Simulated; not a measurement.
# SiO2: a line through an energy map

One line of a two-coordinate grid on SiO₂ (P4_2/mnm, No. 136; 6 atoms in the cell): normal strain along y is varied, at amplitude of mode 4 (219 cm⁻¹) = −0.170 Å.

Method: DFT LDA, scalar-relativistic, plane waves, PAW.

34 further runs of the same task are left out: 34 set aside as unsound or not needed. Runs told in other sessions of the task aren't counted.

## 1. The starting structure

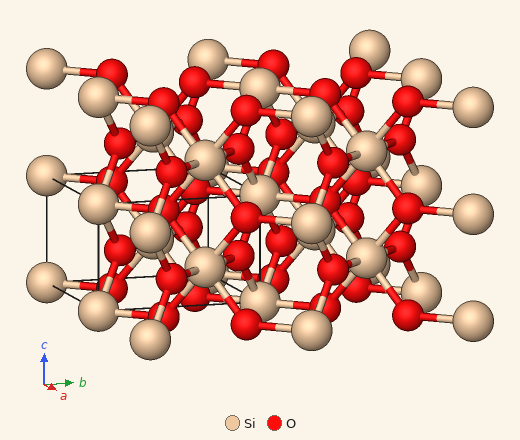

Start, viewed slightly off an axis; silicon light orange, oxygen red. 2×2×2 cells are drawn. Atoms on the faces are drawn again on the opposite ones.

As a file:

```cif
data_structure
_symmetry_space_group_name_H-M 'P 1'
_symmetry_Int_Tables_number 1
_cell_length_a 4.1552
_cell_length_b 4.1552
_cell_length_c 2.6613
_cell_angle_alpha 90.000
_cell_angle_beta 90.000
_cell_angle_gamma 90.000
_cell_volume 45.95
loop_
_atom_site_label
_atom_site_type_symbol
_atom_site_fract_x
_atom_site_fract_y
_atom_site_fract_z
_atom_site_occupancy
Si1 Si 0.50000 0.50000 0.50000 1
Si2 Si 0.00000 0.00000 0.00000 1
O1 O 0.69443 0.69443 0.00000 1
O2 O 0.19443 0.80557 0.50000 1
O3 O 0.30557 0.30557 0.00000 1
O4 O 0.80557 0.19443 0.50000 1
```

It goes back to an entry of the Materials Project, which need not be the stable form.

It is the result of an earlier relaxation at this level (volume 7.66 Å³/atom; gap on the mesh: 5.82 eV).

## 2. What is varied

The energy is mapped over a normal mode and a strain (zone-centre modes of the cell shown) (x along [1 0 0], y along [0 1 0], z along [0 0 1] of the conventional cell).

First coordinate, amplitude of mode 4 (219 cm⁻¹), largest displacement in the unstrained cell: 11 values from −0.283 Å. Second coordinate, normal strain along y: 7 values from −7.00 %.

Nothing else is relaxed (the pattern is fixed in fractional coordinates). Energies count from the relaxed high-symmetry cell. Points are written as (first, second).

The modes come from a phonon run on the reference cell, made beforehand.

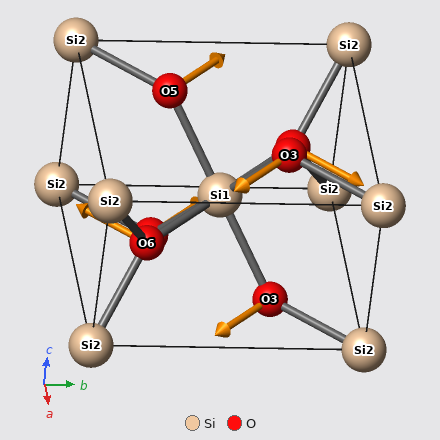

The reference structure; orange arrows give the pattern of the mode.

Displacement patterns for an amplitude of 1 (Å):

| atom | x1 | y1 | z1 |
| --- | --- | --- | --- |
| Si1 | 0.000 | 0.000 | 0.000 |
| Si2 | 0.000 | 0.000 | 0.000 |
| O3 | 0.707 | -0.707 | 0.000 |
| O4 | 0.707 | 0.707 | 0.000 |
| O5 | -0.707 | 0.707 | 0.000 |
| O6 | -0.707 | -0.707 | 0.000 |

## 3. Grid point (−0.170 Å, −7.00 %)

File input.yaml:

```yaml
crystal:
  lattice:
    - [4.1551517022, 0.0, 0.0]
    - [0.0, 3.864291083, 0.0]
    - [0.0, 0.0, 2.6613102772]
  atoms:
    - { symbol: Si, position: [0.5, 0.5, 0.5] }
    - { symbol: Si, position: [0.0, 0.0, 0.0] }
    - { symbol: O, position: [0.6655294275, 0.7233211713, 0.0] }
    - { symbol: O, position: [0.1655294275, 0.7766788287, 0.5] }
    - { symbol: O, position: [0.3344705725, 0.2766788287, 0.0] }
    - { symbol: O, position: [0.8344705725, 0.2233211713, 0.5] }
basis:
  ecutwfc: 520.0
kpoints:
  mp_grid: { grid: [6, 6, 8] }
hamiltonian:
  xc: lda
  pseudopotentials: { kind: paw, paw: { folder: soft_1 } }
scf:
  occupations: { method: gaussian, width: 0.05 }
output:
  forces: true
  stress: true
  eigenvalues: true
```

Started as:

```console
$ dft run input.yaml --threads 2 --pin off --max-ram 4096MiB --backend cpu --events-out ev --progress --plain --runs-dir out
```

The program printed, cut to the lines that bear on the results:

```text
Warning: <dir> the record states the generating functional pbe (its physics header spells it `PBE`), which answers neither for hamiltonian.xc's functional nor for the lda family's — results may be inconsistent (PPs are generated against a specific XC)
[...]
Warning: RAYON_NUM_THREADS=2 ignored (pool sized by the plan → 2); use --threads N
[...]
Pseudopotentials: kind: paw
Pseudopotential: Si, paw, valence charge 4, recommended cutoff 420 eV (normal), <dir>
Pseudopotential: O, paw, valence charge 6, recommended cutoff 420 eV (normal), <dir>
Functional definition: SPW92
[...]
Crystal: 6 atoms, lattice volume = 42.732 Å³
Basis set: ecut = 520 eV, 1145 PW (Γ)
Bands: 22, of which v1, the nominal top of the filled ones, is band 16 counted from 1 (15 counted from 0)
Symmetry: 8 space group operations
Space group: Pnnm (ITA 58), of the structure as read, at distance tolerance 3.5e-5 Å
k-points: 80 of 288
[...]
SCF iter   1: F=—  HF=-3447.388831 eV  |F-HF|=—  |Δ(HF+E_count)|=         —  Δρ=1.55e-1  dr2=7.77e0  ethr=3.10e-3  ⟨swp⟩=6.1  Hψ=9731  notcnv=0
[...]
SCF iter   7: F=-3445.046618 eV  HF=-3445.046618 eV  |F-HF|=3.02e-9  |Δ(HF+E_count)|=   5.90e-8  Δρ=5.11e-6  dr2=4.95e-9  ethr=3.13e-10  ⟨swp⟩=9.7  Hψ=8536  notcnv=0
[...]
SCF converged after 7 iterations
Free energy (F): -3445.046618 eV
[...]
E sigma→0 (E₀):  -3445.046618 eV
Fermi energy:    14.526720 eV
[...]
--- Forces (eV/Å), atoms counted from 1 ---
  atom   1  Si     0.00000000    -0.00000000     0.00000000
  atom   2  Si     0.00000000    -0.00000000     0.00000000
  atom   3  O      0.74952880     0.31580750    -0.00000000
  atom   4  O      0.74952880    -0.31580750    -0.00000000
  atom   5  O     -0.74952880    -0.31580750     0.00000000
  atom   6  O     -0.74952880     0.31580750     0.00000000
[...]
--- Stress (GPa, compression-positive) ---
       22.844649      -0.000000      -0.000000
       -0.000000      36.331090       0.000000
       -0.000000       0.000000      11.810411
  P = ⅓ Tr σ = 23.6620 GPa (236.620 kbar)
--- Band table (eV; the first three rows and the last of 80) ---
  k-point 0: bands = ["-11.4972", "-7.2697", "-7.0310", "-7.0026", "0.5560", "4.5096", "4.6811", "5.5348", "5.6806", "6.2440", "8.1743", "8.2825", "8.9148", "10.7867", "11.1694", "11.2339", "17.8196", "18.5178", "19.9822", "20.5838", "23.5119"]
[...]
```

Wall time 5.1 s (2 threads of Arm Neoverse N1, shared host); peak memory 0.34 GiB.

That is 0.43 eV from the zero.

## 4. The run at (−0.170 Å, −4.67 %)

input.yaml: that of step 3 with these lines changed.

```diff
@@ -3,3 +3,3 @@
     - [4.1551517022, 0.0, 0.0]
-    - [0.0, 3.864291083, 0.0]
+    - [0.0, 3.9611061177, 0.0]
     - [0.0, 0.0, 2.6613102772]
```

Started as:

```console
$ dft run input.yaml --threads 2 --pin off --max-ram 4096MiB --backend cpu --events-out ev --progress --plain --runs-dir out
```

The program printed, cut to the lines that bear on the results:

```text
Warning: <dir> the record states the generating functional pbe (its physics header spells it `PBE`), which answers neither for hamiltonian.xc's functional nor for the lda family's — results may be inconsistent (PPs are generated against a specific XC)
[...]
Warning: RAYON_NUM_THREADS=2 ignored (pool sized by the plan → 2); use --threads N
[...]
Pseudopotentials: kind: paw
Pseudopotential: Si, paw, valence charge 4, recommended cutoff 420 eV (normal), <dir>
Pseudopotential: O, paw, valence charge 6, recommended cutoff 420 eV (normal), <dir>
Functional definition: SPW92
[...]
Crystal: 6 atoms, lattice volume = 43.802 Å³
Basis set: ecut = 520 eV, 1181 PW (Γ)
Bands: 22, of which v1, the nominal top of the filled ones, is band 16 counted from 1 (15 counted from 0)
Symmetry: 8 space group operations
Space group: Pnnm (ITA 58), of the structure as read, at distance tolerance 3.5e-5 Å
k-points: 80 of 288
[...]
SCF iter   1: F=—  HF=-3447.463282 eV  |F-HF|=—  |Δ(HF+E_count)|=         —  Δρ=1.49e-1  dr2=7.49e0  ethr=3.10e-3  ⟨swp⟩=6.0  Hψ=9710  notcnv=0
[...]
SCF iter   7: F=-3445.232081 eV  HF=-3445.232081 eV  |F-HF|=5.08e-9  |Δ(HF+E_count)|=   1.89e-8  Δρ=6.28e-6  dr2=7.87e-9  ethr=3.13e-10  ⟨swp⟩=9.6  Hψ=8530  notcnv=0
[...]
SCF converged after 7 iterations
Free energy (F): -3445.232081 eV
[...]
E sigma→0 (E₀):  -3445.232081 eV
Fermi energy:    14.169486 eV
[...]
--- Forces (eV/Å), atoms counted from 1 ---
  atom   1  Si     0.00000000    -0.00000000     0.00000000
  atom   2  Si     0.00000000     0.00000000     0.00000000
  atom   3  O      0.60528603     0.03370208     0.00000000
  atom   4  O      0.60528603    -0.03370208     0.00000000
  atom   5  O     -0.60528603    -0.03370208     0.00000000
  atom   6  O     -0.60528603     0.03370208     0.00000000
[...]
--- Stress (GPa, compression-positive) ---
       15.862043       0.000000       0.000000
        0.000000      19.425582       0.000000
        0.000000       0.000000       6.049630
  P = ⅓ Tr σ = 13.7791 GPa (137.791 kbar)
--- Band table (eV; the first three rows and the last of 80) ---
  k-point 0: bands = ["-11.6699", "-7.5202", "-7.5114", "-7.3233", "0.1840", "4.0695", "4.4341", "5.3111", "5.3616", "5.9300", "7.8914", "7.9535", "8.5903", "10.4519", "10.6360", "10.8294", "17.5095", "17.7258", "19.6462", "19.9606", "22.9448"]
[...]
```

Run time: 5.2 s. Hardware: 2 threads of Arm Neoverse N1, shared host; peak memory 0.34 GiB.

Energy on the map's scale: 0.24 eV.

## 5. Point (−0.170 Å, −2.33 %)

input.yaml: that of step 4 with these lines changed.

```diff
@@ -3,3 +3,3 @@
     - [4.1551517022, 0.0, 0.0]
-    - [0.0, 3.9611061177, 0.0]
+    - [0.0, 4.0583366675, 0.0]
     - [0.0, 0.0, 2.6613102772]
```

Started as:

```console
$ dft run input.yaml --threads 2 --pin off --max-ram 4096MiB --backend cpu --events-out ev --progress --plain --runs-dir out
```

The program printed, cut to the lines that bear on the results:

```text
[...]
SCF converged after 7 iterations
Free energy (F): -3445.309443 eV
[...]
E sigma→0 (E₀):  -3445.309443 eV
Fermi energy:    13.716885 eV
[...]
--- Forces (eV/Å), atoms counted from 1 ---
  atom   1  Si    -0.00000000     0.00000000     0.00000000
  atom   2  Si     0.00000000     0.00000000     0.00000000
  atom   3  O      0.45994587    -0.25478515     0.00000000
  atom   4  O      0.45994587     0.25478515     0.00000000
  atom   5  O     -0.45994587     0.25478515     0.00000000
  atom   6  O     -0.45994587    -0.25478515     0.00000000
[...]
--- Stress (GPa, compression-positive) ---
       10.001743       0.000000       0.000000
        0.000000       3.858628       0.000000
        0.000000       0.000000       1.242583
  P = ⅓ Tr σ = 5.0343 GPa (50.343 kbar)
--- Band table (eV; the first three rows and the last of 80) ---
  k-point 0: bands = ["-11.8325", "-7.9742", "-7.7425", "-7.6260", "-0.1640", "3.6631", "4.2021", "4.9663", "5.1997", "5.6294", "7.5307", "7.7448", "8.2884", "10.0613", "10.1361", "10.5052", "16.9286", "17.2142", "19.3215", "19.3665", "22.3756"]
[...]
```

It took 5.5 s on 2 threads of Arm Neoverse N1, shared host; peak memory 0.34 GiB.

On the map this point reads 0.16 eV.

## 6. The run at (−0.170 Å, 0.00 %)

input.yaml: that of step 5 with these lines changed.

```diff
@@ -3,3 +3,3 @@
     - [4.1551517022, 0.0, 0.0]
-    - [0.0, 4.0583366675, 0.0]
+    - [0.0, 4.1551517022, 0.0]
     - [0.0, 0.0, 2.6613102772]
@@ -25 +25,5 @@
   eigenvalues: true
+  write_density: true
+  write_potential: true
+  elf: true
+  volumetric_format: npy
```

Started as:

```console
$ dft run input.yaml --threads 2 --pin off --max-ram 4096MiB --backend cpu --events-out ev --progress --plain --runs-dir out
```

The program printed, cut to the lines that bear on the results:

```text
[...]
SCF converged after 7 iterations
Free energy (F): -3445.287078 eV
[...]
E sigma→0 (E₀):  -3445.287078 eV
Fermi energy:    13.167885 eV
[...]
--- Forces (eV/Å), atoms counted from 1 ---
  atom   1  Si     0.00000000     0.00000000     0.00000000
  atom   2  Si     0.00000000     0.00000000     0.00000000
  atom   3  O      0.31507210    -0.54560264     0.00000000
  atom   4  O      0.31507210     0.54560264     0.00000000
  atom   5  O     -0.31507210     0.54560264     0.00000000
  atom   6  O     -0.31507210    -0.54560264     0.00000000
[...]
--- Stress (GPa, compression-positive) ---
        5.171580       0.000000       0.000000
        0.000000     -10.342260       0.000000
        0.000000       0.000000      -2.700744
  P = ⅓ Tr σ = -2.6238 GPa (-26.238 kbar)
--- Band table (eV; the first three rows and the last of 80) ---
  k-point 0: bands = ["-11.9843", "-8.3921", "-7.9615", "-7.9089", "-0.4873", "3.2906", "3.9855", "4.6470", "5.0496", "5.3434", "7.2009", "7.5493", "8.0100", "9.5142", "9.8408", "10.1985", "16.1373", "16.9340", "18.8020", "19.0083", "21.7981", "21.8900"]
[...]
```

It took 7.4 s on 2 threads of Arm Neoverse N1, shared host; peak memory 0.35 GiB.

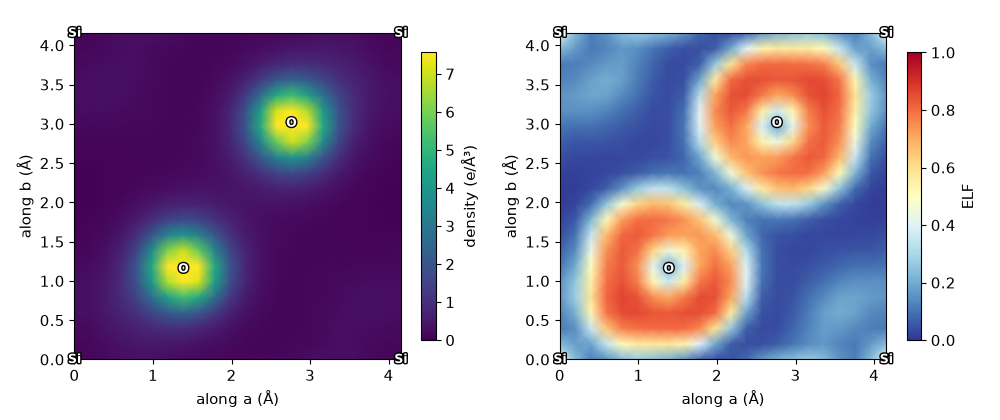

Density (left) and ELF (right) in a lattice plane of the grid's cell (edges 4.16 and 4.16 Å, at 0.000 of the third edge), which holds Si and O. Only atoms in the plane are labelled; the density scale stops at 7.56 e/Å³. Both are smooth fields of the valence electrons: close to the nuclei they are not physical.

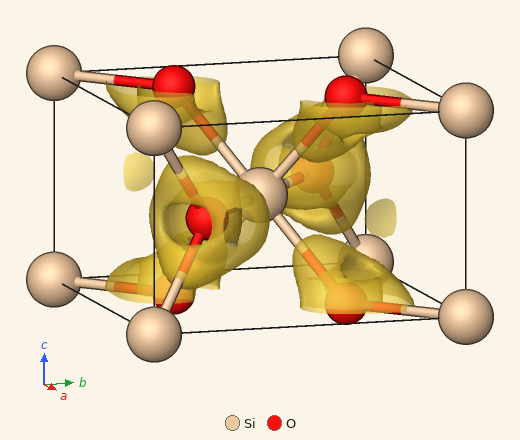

Surface of ELF = 0.79, drawn in one cell.

The highest ELF values outside the cores: 0.87 on the O–Si line, 0.7 Å from O; 0.85 beside O, off the lines to its neighbours, 0.5 Å from O.

That is 0.18 eV from the zero.

## 7. Grid point (−0.170 Å, 2.33 %)

input.yaml: that of step 6 with these lines changed.

```diff
@@ -3,3 +3,3 @@
     - [4.1551517022, 0.0, 0.0]
-    - [0.0, 4.1551517022, 0.0]
+    - [0.0, 4.2519667369, 0.0]
     - [0.0, 0.0, 2.6613102772]
@@ -25,5 +25 @@
   eigenvalues: true
-  write_density: true
-  write_potential: true
-  elf: true
-  volumetric_format: npy
```

Started as:

```console
$ dft run input.yaml --threads 2 --pin off --max-ram 4096MiB --backend cpu --events-out ev --progress --plain --runs-dir out
```

The program printed, cut to the lines that bear on the results:

```text
[...]
SCF converged after 7 iterations
Free energy (F): -3445.173887 eV
[...]
E sigma→0 (E₀):  -3445.173887 eV
Fermi energy:    12.629758 eV
[...]
--- Forces (eV/Å), atoms counted from 1 ---
  atom   1  Si    -0.00000000     0.00000000     0.00000000
  atom   2  Si    -0.00000000     0.00000000     0.00000000
  atom   3  O      0.17044345    -0.83857787     0.00000000
  atom   4  O      0.17044345     0.83857787     0.00000000
  atom   5  O     -0.17044345     0.83857787     0.00000000
  atom   6  O     -0.17044345    -0.83857787     0.00000000
[...]
--- Stress (GPa, compression-positive) ---
        1.220293       0.000000       0.000000
        0.000000     -23.341869       0.000000
        0.000000       0.000000      -5.913797
  P = ⅓ Tr σ = -9.3451 GPa (-93.451 kbar)
--- Band table (eV; the first three rows and the last of 80) ---
  k-point 0: bands = ["-12.1263", "-8.7787", "-8.1743", "-8.1698", "-0.7895", "2.9473", "3.7818", "4.3498", "4.9101", "5.0694", "6.8978", "7.3653", "7.7522", "8.9918", "9.5629", "9.9068", "15.3527", "16.6656", "18.2602", "18.7028", "21.2427"]
[...]
```

Run time: 5.7 s. Hardware: 2 threads of Arm Neoverse N1, shared host; peak memory 0.34 GiB.

On the map this point reads 0.30 eV.

## 8. Grid point (−0.170 Å, 7.00 %)

input.yaml: that of step 7 with these lines changed.

```diff
@@ -3,3 +3,3 @@
     - [4.1551517022, 0.0, 0.0]
-    - [0.0, 4.2519667369, 0.0]
+    - [0.0, 4.4460123214, 0.0]
     - [0.0, 0.0, 2.6613102772]
@@ -25 +25,5 @@
   eigenvalues: true
+  write_density: true
+  write_potential: true
+  elf: true
+  volumetric_format: npy
```

Started as:

```console
$ dft run input.yaml --threads 2 --pin off --max-ram 4096MiB --backend cpu --events-out ev --progress --plain --runs-dir out
```

The program printed, cut to the lines that bear on the results:

```text
Warning: <dir> the record states the generating functional pbe (its physics header spells it `PBE`), which answers neither for hamiltonian.xc's functional nor for the lda family's — results may be inconsistent (PPs are generated against a specific XC)
[...]
Warning: RAYON_NUM_THREADS=2 ignored (pool sized by the plan → 2); use --threads N
[...]
Pseudopotentials: kind: paw
Pseudopotential: Si, paw, valence charge 4, recommended cutoff 420 eV (normal), <dir>
Pseudopotential: O, paw, valence charge 6, recommended cutoff 420 eV (normal), <dir>
Functional definition: SPW92
[...]
Crystal: 6 atoms, lattice volume = 49.165 Å³
Basis set: ecut = 520 eV, 1319 PW (Γ)
Bands: 22, of which v1, the nominal top of the filled ones, is band 16 counted from 1 (15 counted from 0)
Symmetry: 8 space group operations
Space group: Pnnm (ITA 58), of the structure as read, at distance tolerance 3.7e-5 Å
k-points: 80 of 288
[...]
SCF iter   1: F=—  HF=-3446.564087 eV  |F-HF|=—  |Δ(HF+E_count)|=         —  Δρ=1.27e-1  dr2=6.54e0  ethr=3.10e-3  ⟨swp⟩=6.0  Hψ=9566  notcnv=0  defer=1
[...]
SCF iter   7: F=-3444.704125 eV  HF=-3444.704125 eV  |F-HF|=2.59e-9  |Δ(HF+E_count)|=   6.93e-8  Δρ=4.28e-6  dr2=4.81e-9  ethr=3.13e-10  ⟨swp⟩=15.1  Hψ=14052  notcnv=0
[...]
SCF converged after 7 iterations
Free energy (F): -3444.704125 eV
[...]
E sigma→0 (E₀):  -3444.704125 eV
Fermi energy:    11.589148 eV
[...]
--- Forces (eV/Å), atoms counted from 1 ---
  atom   1  Si     0.00000000     0.00000000     0.00000000
  atom   2  Si    -0.00000000     0.00000000     0.00000000
  atom   3  O     -0.11680872    -1.42733546     0.00000000
  atom   4  O     -0.11680872     1.42733546     0.00000000
  atom   5  O      0.11680872     1.42733546     0.00000000
  atom   6  O      0.11680872    -1.42733546     0.00000000
[...]
--- Stress (GPa, compression-positive) ---
       -4.475930       0.000000       0.000000
        0.000000     -46.111290       0.000000
        0.000000       0.000000     -10.519838
  P = ⅓ Tr σ = -20.3690 GPa (-203.690 kbar)
--- Band table (eV; the first three rows and the last of 80) ---
[... band rows left out ...]
[...]
```

Wall time 8.4 s (2 threads of Arm Neoverse N1, shared host); peak memory 0.36 GiB.

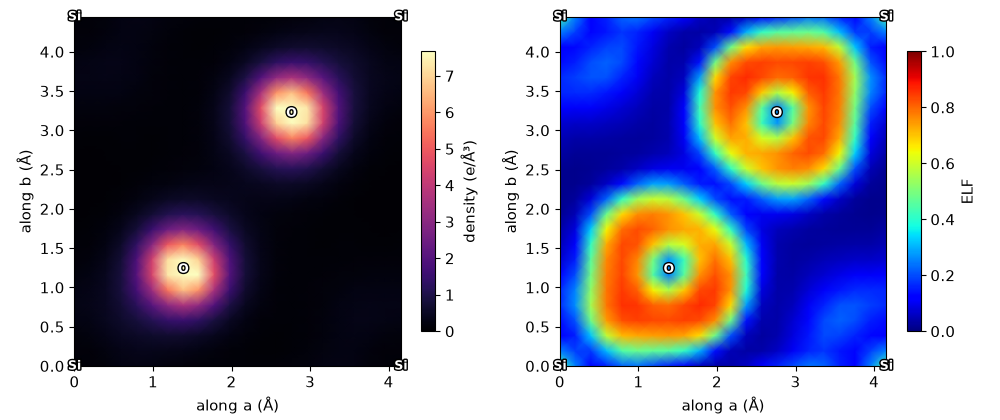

Density (left) and ELF (right) in a lattice plane of the grid's cell (edges 4.16 and 4.45 Å, at 0.000 of the third edge), which holds Si and O. Only atoms in the plane are labelled; the density scale stops at 7.67 e/Å³. Both are smooth fields of the valence electrons: close to the nuclei they are not physical.

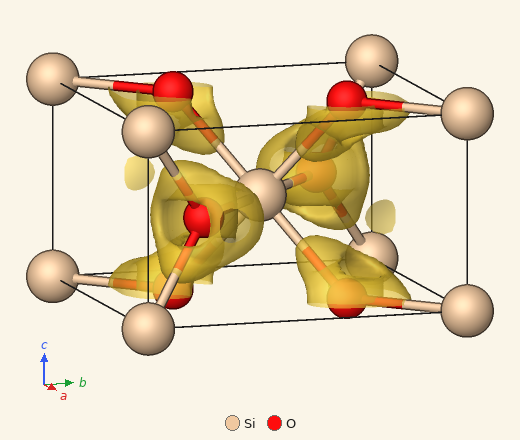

Surface of ELF = 0.80, drawn in one cell.

Outside the cores ELF peaks at 0.86 beside O, off the lines to its neighbours, 0.6 Å from O; 0.86 on the O–Si line, 0.7 Å from O.

Energy on the map's scale: 0.77 eV.

## 9. What came out

| normal strain along y (%) | step | energy (eV) | slope (eV per %) | pressure (GPa) | band gap on the k-mesh (eV) | largest force on an atom (eV/Å) |
| --- | --- | --- | --- | --- | --- | --- |
| −7.00 | 3 | 0.43 | −0.10 | 23.7 | 6.59 | 0.81 |
| −4.67 | 4 | 0.24 | −0.06 | 13.8 | 6.68 | 0.61 |
| −2.33 | 5 | 0.16 | −0.01 | 5.0 | 6.42 | 0.53 |
| 0.00 | 6 | 0.18 | 0.03 | −2.6 | 5.94 | 0.63 |
| 2.33 | 7 | 0.30 | 0.07 | −9.3 | 5.45 | 0.86 |
| 4.67 | – | 0.50 | 0.10 | −15.2 | 4.95 | 1.13 |
| 7.00 | 8 | 0.77 | 0.13 | −20.4 | 4.45 | 1.43 |

Energies count from the relaxed high-symmetry cell. Rows without a step come from runs not printed here or follow by symmetry. Slopes come from the forces (and the stress, where the cell changes), not from differences of energies.

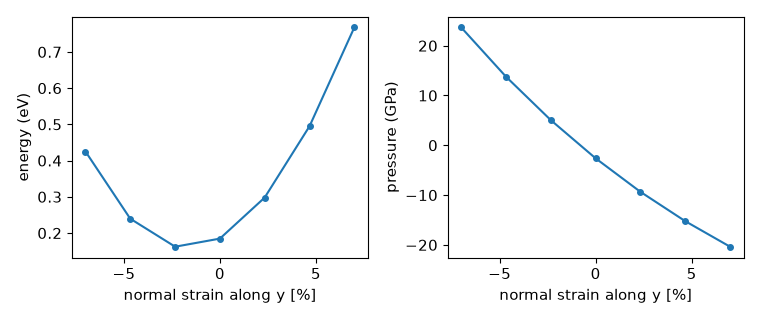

Energy and pressure along the line.

What this shows: The lowest point computed on the line is at −2.33 %, 0.16 eV from the zero. A fit to energies and slopes at the lowest point and its two neighbours puts the minimum at −1.716 %, with a curvature of about 0.018 eV per %². The highest point computed, at 7.00 %, lies 0.61 eV above the lowest. This is one cut through a surface in two coordinates; the map's lowest point lies off it.

The gaps are Kohn-Sham values of a semilocal functional, not quasiparticle or optical gaps. Such gaps usually fall short of the measured ones.
